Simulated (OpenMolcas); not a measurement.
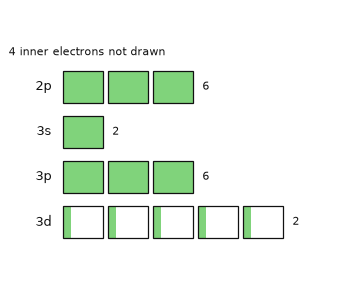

Fig. 1: The outer shells of the leading configuration of the lowest level: a box for each of the 2l + 1 orbitals, shaded by the share of the shell that is filled, with the electron count at the right.

**Cr⁴⁺: multiconfigurational calculation**

- system: Cr⁴⁺, among 5 point charges of −2 e at 1.89 Å, trigonal bipyramid (D3h), axial distortion 0.99, whose field is part of the energies.
- method: state-averaged CASSCF, active space 2 electrons in the shell 3d, basis ANO-RCC-VDZP, DKH2 scalar Hamiltonian, spin-orbit coupling by RASSI with atomic mean-field integrals (OpenMolcas)

Key numbers:

- outcome: converged
- energy of the lowest spin-free term: −1057.25534 hartree
- energy of the lowest spin-orbit level: −1057.25775 hartree
- largest spread among components of a term: 0.0 cm⁻¹
- hardware: 1 CPU thread, shared host
- wall time: 4.5 s

Remarks:

Without dynamic correlation the splittings between terms come out too large, often by 20 to 50 %. Caveats: point charges lack covalency, field too small at true ligand charges.

Input:
```
&GATEWAY
Coord
1

Cr 0.0 0.0 0.0
Basis=ANO-RCC-VDZP
Group=NoSym
NoMove
AngMom=0.0 0.0 0.0
AMFI
XField
5 Angstrom 0
1.890000 0.000000 0.000000 -2.000000
-0.945000 1.636788 0.000000 -2.000000
-0.945000 -1.636788 0.000000 -2.000000
0.000000 0.000000 1.871100 -2.000000
0.000000 0.000000 -1.871100 -2.000000
&SEWARD
&RASSCF
FileOrb=start.orb
Symmetry=1
Spin=3
nActEl=2 0 0
Inactive=9
Ras2=5
CIRoot=10 10 1
SDav=10
CIMx=300
Iter=120 100
PrWF=0.3
OrbListing=Nothing
MaxOrb=0
>>> COPY $Project.JobIph JOB001
&RASSCF
FileOrb=start.orb
Symmetry=1
Spin=1
nActEl=2 0 0
Inactive=9
Ras2=5
CIRoot=15 15 1
SDav=15
CIMx=300
Iter=120 100
PrWF=0.3
OrbListing=Nothing
MaxOrb=0
>>> COPY $Project.JobIph JOB002
&RASSI
NrOfJobIphs=2 10 15
1 2 3 4 5 6 7 8 9 10
1 2 3 4 5 6 7 8 9 10 11 12 13 14 15
IphNames
JOB001
JOB002
EJob
SpinOrbit
DIPRint=1.0
SOCoupling=1000.0
Subsets=2
Property=9
'ANGMOM' 1 'ANGMOM' 2 'ANGMOM' 3 'MLTPL  1' 1 'MLTPL  1' 2 'MLTPL  1' 3
'AMFI' 1 'AMFI' 2 'AMFI' 3
SOProperty=3
'ANGMOM' 1 'ANGMOM' 2 'ANGMOM' 3
```

The file start.orb holds starting orbitals from an earlier step. A driver script formed the levels outside the program, from RASSI's spin-orbit matrix and the active-space energies, averaged over the components of each term or state.

Run as:
```bash
OMP_NUM_THREADS=1 MOLCAS_MEM=1689 MOLCAS_PROJECT=a pymolcas a.inp > a.log  # once for each step of the input, in one work folder
```

The program's output (extracts):
```
--- SEWARD ---
Basis set label: CR.ANO-RCC...5S4P2D1F.

      Electronic valence basis set:
      ------------------
      Associated Effective Charge  24.000000 au
      Associated Actual Charge     24.000000 au
      Nuclear Model: Point charge

      Shell  nPrim  nBasis  Cartesian Spherical Contaminant
         s      21       5        X
         p      15       4        X
         d      10       2                 X
         f       6       1                 X
                  Relativistic Douglas-Kroll-Hess integrals:
                    - DKH order of Hamiltonian: 2
                    - DKH order of Properties : 0
                  Atomic mean-field integrals
--- RASSCF ---
Wave function specifications:
      -----------------------------

      Number of closed shell electrons          18
      Number of electrons in active shells       2
      Max number of holes in RAS1 space          0
      Max nr of electrons in RAS3 space          0
      Number of inactive orbitals                9
      Number of active orbitals                  5
      Number of secondary orbitals              20
      Spin quantum number                      1.0
      State symmetry                             1
Orbital specifications:
      -----------------------

      Symmetry species                           1
                                                 a
      Frozen orbitals                            0
      Inactive orbitals                          9
      Active orbitals                            5
      RAS1 orbitals                              0
      RAS2 orbitals                              5
      RAS3 orbitals                              0
      Secondary orbitals                        20
      Deleted orbitals                           0
      Number of basis functions                 34
      Number of CSFs                            10
      Number of root(s) required                10
      Iter CI   SX   CI       RASSCF       Energy    max ROT     max BLB   max BLB  Level Ln srch  Step   QN
          iter iter root      energy       change     param      element    value   shift minimum  type update
 Nr of preliminary CI iterations:   1
      Total energies have been shifted. Add                -1000.00 au
        1   1    8    0   -56.77761487    0.00E+00   3.02E-01*   9  22 1 -6.07E-01*  0.00   0.00    SX    NO
        2   1    8    0   -57.20725300   -4.30E-01* -3.31E-02    7  20 1  1.78E-01*  0.14   0.00    SX    NO
        3   1    7    0   -57.21912958   -1.19E-02* -2.22E-02    9  22 1 -2.54E-02*  0.08   0.00    SX    NO
        4   1    7    0   -57.22002505   -8.95E-04* -1.07E-02    7  20 1  1.31E-02*  0.10   0.00    SX    NO
        5   1    6    0   -57.22017171   -1.47E-04*  4.58E-03    9  22 1 -4.88E-03*  0.09   0.69    QN   YES
        6   1    6    0   -57.22021142   -3.97E-05*  5.69E-04    9  22 1 -3.25E-04*  0.09   1.00    QN   YES
        7   1    5    0   -57.22021164   -2.13E-07*  2.25E-04    7  20 1  1.63E-04*  0.09   0.69    QN   YES
        8   1    5    0   -57.22021169   -5.70E-08*  2.80E-05    8  10 1 -2.84E-05   0.09   1.01    QN   YES
        9   1    4    0   -57.22021169   -6.83E-10  -1.10E-05    8  10 1 -8.80E-06   0.09   0.91    QN   YES
      Convergence after  9 iterations
       10   1    4    0   -57.22021169   -1.42E-10  -1.10E-05    7  20 1 -6.23E-07   0.09   0.91    QN   YES
      Natural orbitals and occupation numbers for root  1
      sym 1:   0.500000   0.500000  -0.000000   0.500000   0.500000
      Natural orbitals and occupation numbers for root  2
      sym 1:   0.500000   0.500000  -0.000000   0.500000   0.500000
      Natural orbitals and occupation numbers for root  3
      sym 1:   0.229216   0.770784   0.000000   0.770784   0.229216
::    RASSCF root number  1 Total energy:  -1057.25533569
::    RASSCF root number  2 Total energy:  -1057.25531445
::    RASSCF root number  3 Total energy:  -1057.25324558
::    RASSCF root number  4 Total energy:  -1057.24713500
::    RASSCF root number  5 Total energy:  -1057.24713500
::    RASSCF root number  6 Total energy:  -1057.23444559
::    RASSCF root number  7 Total energy:  -1057.23444559
::    RASSCF root number  8 Total energy:  -1057.17112296
::    RASSCF root number  9 Total energy:  -1057.15196854
::    RASSCF root number 10 Total energy:  -1057.15196854
--- RASSCF ---
Wave function specifications:
      -----------------------------

      Number of closed shell electrons          18
      Number of electrons in active shells       2
      Max number of holes in RAS1 space          0
      Max nr of electrons in RAS3 space          0
      Number of inactive orbitals                9
      Number of active orbitals                  5
      Number of secondary orbitals              20
      Spin quantum number                      0.0
      State symmetry                             1
Orbital specifications:
      -----------------------

      Symmetry species                           1
                                                 a
      Frozen orbitals                            0
      Inactive orbitals                          9
      Active orbitals                            5
      RAS1 orbitals                              0
      RAS2 orbitals                              5
      RAS3 orbitals                              0
      Secondary orbitals                        20
      Deleted orbitals                           0
      Number of basis functions                 34
      Number of CSFs                            15
      Number of root(s) required                15
      Iter CI   SX   CI       RASSCF       Energy    max ROT     max BLB   max BLB  Level Ln srch  Step   QN
          iter iter root      energy       change     param      element    value   shift minimum  type update
 Nr of preliminary CI iterations:   1
      Total energies have been shifted. Add                -1000.00 au
        1   1    7    0   -57.13544366    0.00E+00  -1.67E-02   10  23 1 -8.15E-03*  0.09   0.00    SX    NO
        2   1    6    0   -57.13603368   -5.90E-04* -4.29E-03    7  20 1 -8.75E-03*  0.07   0.00    SX    NO
        3   1    6    0   -57.13608155   -4.79E-05*  2.57E-03    8  21 1  2.75E-03*  0.08   0.00    SX    NO
        4   1    6    0   -57.13608966   -8.11E-06* -1.40E-03    7  20 1 -1.17E-03*  0.08   0.00    SX    NO
        5   1    6    0   -57.13609123   -1.57E-06*  5.02E-04    8  21 1  4.85E-04*  0.08   0.68    QN   YES
        6   1    4    0   -57.13609167   -4.34E-07*  1.99E-05    9  22 1  1.52E-05   0.08   1.00    QN   YES
        7   1    4    0   -57.13609167   -4.29E-10  -5.00E-06    9  22 1 -6.10E-06   0.08   0.73    QN   YES
      Convergence after  7 iterations
        8   1    4    0   -57.13609167   -6.96E-11  -5.00E-06    8  10 1  6.39E-07   0.08   0.73    QN   YES
      Natural orbitals and occupation numbers for root  1
      sym 1:   0.474330   0.474330  -0.000000   0.525670   0.525670
      Natural orbitals and occupation numbers for root  2
      sym 1:   0.474330   0.525670  -0.000000   0.474330   0.525670
      Natural orbitals and occupation numbers for root  3
      sym 1:   0.644344   0.275212   0.160887   0.275212   0.644344
::    RASSCF root number  1 Total energy:  -1057.18064981
::    RASSCF root number  2 Total energy:  -1057.18064981
::    RASSCF root number  3 Total energy:  -1057.17650108
::    RASSCF root number  4 Total energy:  -1057.17193441
::    RASSCF root number  5 Total energy:  -1057.17193441
::    RASSCF root number  6 Total energy:  -1057.14707308
::    RASSCF root number  7 Total energy:  -1057.14707308
::    RASSCF root number  8 Total energy:  -1057.14355107
::    RASSCF root number  9 Total energy:  -1057.14348160
::    RASSCF root number 10 Total energy:  -1057.12989494
::    RASSCF root number 11 Total energy:  -1057.12989494
::    RASSCF root number 12 Total energy:  -1057.11959743
::    RASSCF root number 13 Total energy:  -1057.11959743
::    RASSCF root number 14 Total energy:  -1057.11322380
::    RASSCF root number 15 Total energy:  -1056.96631811
--- RASSI ---
SPIN-FREE ENERGIES:
  (Shifted by EMIN (a.u.) =      -1057.2553356872)

 SF State       Relative EMIN(au)   Rel lowest level(eV)    D:o, cm**(-1)      L_eff

     1             0.0000000000        0.0000000000              0.0000         3.0
     2             0.0000212363        0.0005778699              4.6608         3.0
     3             0.0020901102        0.0568747965            458.7262         3.0
     4             0.0082006884        0.2231521009           1799.8431         3.0
     5             0.0082006884        0.2231521009           1799.8431         3.0
     6             0.0208900974        0.5684485104           4584.8464         3.0
     7             0.0208900974        0.5684485104           4584.8464         3.0
    11             0.0746858807        2.0323063471          16391.6561         2.1
    12             0.0746858807        2.0323063471          16391.6561         2.1
    13             0.0788346096        2.1451990127          17302.1969         2.2
    14             0.0834012785        2.2694644028          18304.4649         2.1
    15             0.0834012785        2.2694644028          18304.4649         2.1
     8             0.0842127240        2.2915449596          18482.5566         1.0
    10             0.1033671439        2.8127632773          22686.4658         1.1
     9             0.1033671439        2.8127632773          22686.4658         1.1
    16             0.1082626102        2.9459757030          23760.8965         4.0
    17             0.1082626102        2.9459757030          23760.8965         4.0
    18             0.1117846149        3.0418143327          24533.8871         4.0
    19             0.1118540842        3.0437046881          24549.1339         4.0
    20             0.1254407463        3.4134165992          27531.0616         3.9
    21             0.1254407463        3.4134165992          27531.0616         3.9
    22             0.1357382582        3.6936261712          29791.1042         4.0
    23             0.1357382582        3.6936261712          29791.1042         4.0
    24             0.1421118873        3.8670614562          31189.9541         3.8
    25             0.2890175761        7.8645688945          63432.0260         0.2
     Dipole printing threshold changed to   1.00000000E+00

++ Dipole transition strengths (spin-free states):
   -----------------------------------------------
     for osc. strength at least  1.00000000E+00

  ( Max oscillator strength is only    9.3235281487764935E-006 )
--
Eigenvalues of complex Hamiltonian:
   -----------------------------------
  (Shifted by EMIN (a.u.) =      -1057.2553356872)

 SO State       Relative EMIN(au)   Rel lowest level(eV)    D:o, cm**(-1)     J-value

     1            -0.0024110080        0.0000000001              0.0000         1.5
     2            -0.0024110080        0.0000000000              0.0000         1.5
     3            -0.0000849522        0.0632952010            510.5102         1.7
     4            -0.0000637894        0.0638710722            515.1549         1.7
     5             0.0009371997        0.0911093718            734.8466         2.5
     6             0.0015249561        0.1071030383            863.8443         2.7
     7             0.0015249561        0.1071030383            863.8443         2.7
     8             0.0022810738        0.1276780502           1029.7929         1.6
     9             0.0022810738        0.1276780502           1029.7929         1.6
    10             0.0074369688        0.2679770991           2161.3811         3.0
    11             0.0084255834        0.2948786735           2378.3569         3.3
    12             0.0084255834        0.2948786736           2378.3569         3.3
    13             0.0085041591        0.2970168265           2395.6023         3.7
    14             0.0087148598        0.3027502842           2441.8457         2.8
    15             0.0087148598        0.3027502844           2441.8457         2.8
    16             0.0195889257        0.5986486936           4828.4273         2.8
    17             0.0195889257        0.5986486936           4828.4273         2.8
    18             0.0211822419        0.6420050336           5178.1198         2.9
    19             0.0211822419        0.6420050335           5178.1198         2.9
    20             0.0224775155        0.6772512258           5462.3995         2.6
    21             0.0224776070        0.6772537150           5462.4196         2.6
    22             0.0744803888        2.0923214973          16875.7110         1.9
    23             0.0744803888        2.0923214973          16875.7110         1.9
    24             0.0783406990        2.1973658892          17722.9511         2.2
    25             0.0832212474        2.3301723754          18794.1077         1.2
    26             0.0832212474        2.3301723754          18794.1077         1.2
    27             0.0844130729        2.3626036002          19055.6831         1.3
    28             0.0844130729        2.3626036002          19055.6831         1.3
    29             0.0845953670        2.3675640738          19095.6921         1.5
    30             0.1026030583        2.8575783189          23047.9235         1.1
    31             0.1026976260        2.8601516355          23068.6787         1.2
    32             0.1034615280        2.8809384693          23236.3358         1.4
    33             0.1034615280        2.8809384693          23236.3358         1.4
    34             0.1043687691        2.9056257575          23435.4522         1.1
    35             0.1043687691        2.9056257575          23435.4522         1.1
    36             0.1082842992        3.0121727581          24294.8117         1.6
    37             0.1082842992        3.0121727581          24294.8117         1.6
    38             0.1118099543        3.1081107210          25068.6036         2.9
    39             0.1118794055        3.1100005858          25083.8464         2.9
    40             0.1254701232        3.4798228537          28066.6641         3.4
    41             0.1254701232        3.4798228537          28066.6641         3.4
Weights of the five most important spin-orbit-free states for each spin-orbit state.

 SO State  Total energy (au)           Spin-free states, spin, and weights
 -------------------------------------------------------------------------------------------------------
    1        -0.002411       1 1.0  0.5001    2 1.0  0.4956    7 1.0  0.0035   14 0.0  0.0006    4 1.0  0.0000
    2        -0.002411       1 1.0  0.5001    2 1.0  0.4956    6 1.0  0.0035   15 0.0  0.0006    4 1.0  0.0000
    3        -0.000085       1 1.0  0.9964    6 1.0  0.0018    7 1.0  0.0018   18 0.0  0.0000    3 1.0  0.0000
    4        -0.000064       2 1.0  0.9964    6 1.0  0.0018    7 1.0  0.0018   19 0.0  0.0000    3 1.0  0.0000
    5         0.000937       3 1.0  0.8534    4 1.0  0.0729    5 1.0  0.0729   13 0.0  0.0008   10 1.0  0.0000
    6         0.001525       3 1.0  0.9204    5 1.0  0.0784    7 1.0  0.0004    6 1.0  0.0004   11 0.0  0.0003
    7         0.001525       3 1.0  0.9204    4 1.0  0.0784    7 1.0  0.0004    6 1.0  0.0004   12 0.0  0.0003
    8         0.002281       2 1.0  0.5021    1 1.0  0.4977   17 0.0  0.0001   16 0.0  0.0001    7 1.0  0.0000
    9         0.002281       2 1.0  0.5021    1 1.0  0.4977   16 0.0  0.0001   17 0.0  0.0001    7 1.0  0.0000
   10         0.007437       5 1.0  0.5000    4 1.0  0.5000   10 1.0  0.0000    9 1.0  0.0000    2 1.0  0.0000
   11         0.008426       5 1.0  0.8970    3 1.0  0.0792    7 1.0  0.0115    6 1.0  0.0115   11 0.0  0.0007
   12         0.008426       4 1.0  0.8970    3 1.0  0.0792    7 1.0  0.0115    6 1.0  0.0115   12 0.0  0.0007
```

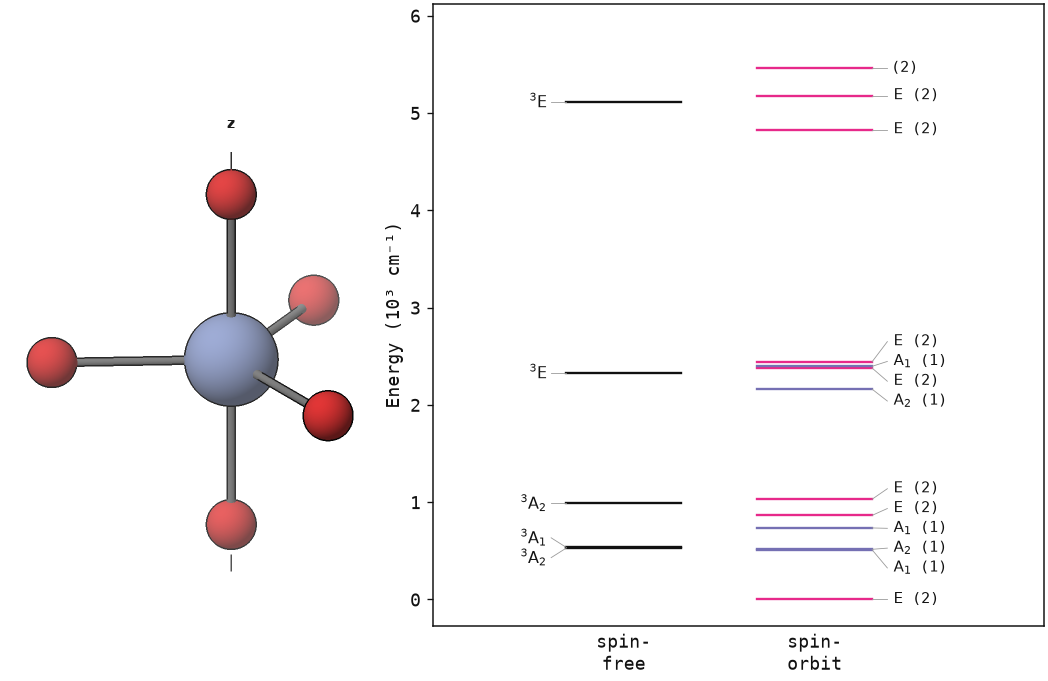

Fig. 2: Cr⁴⁺ (3d²) among 5 point charges of −2 e at 1.89 Å, arranged as: trigonal bipyramid (D3h), axial distortion 0.99, with its levels. Labels give the representation in O, Td, D4 or D3 as the site allows (double group for half-integer spin) where it could be assigned and, in brackets, the degeneracy; spin-free states, where drawn, share the zero of the spin-orbit levels. The ground level is E, doubly degenerate, 100 % from states of spin multiplicity 3. Its principal g values are 0.00, 0.00 and 2.00, easy-axis. The next level lies at 511 cm⁻¹ (A₁). The lowest spin-free state is ³A₂, from the free-ion F term; of the same spin there follow at 5 cm⁻¹ (³A₁), 459 cm⁻¹ (³A₂) and 1,800 cm⁻¹ (³E) above it.
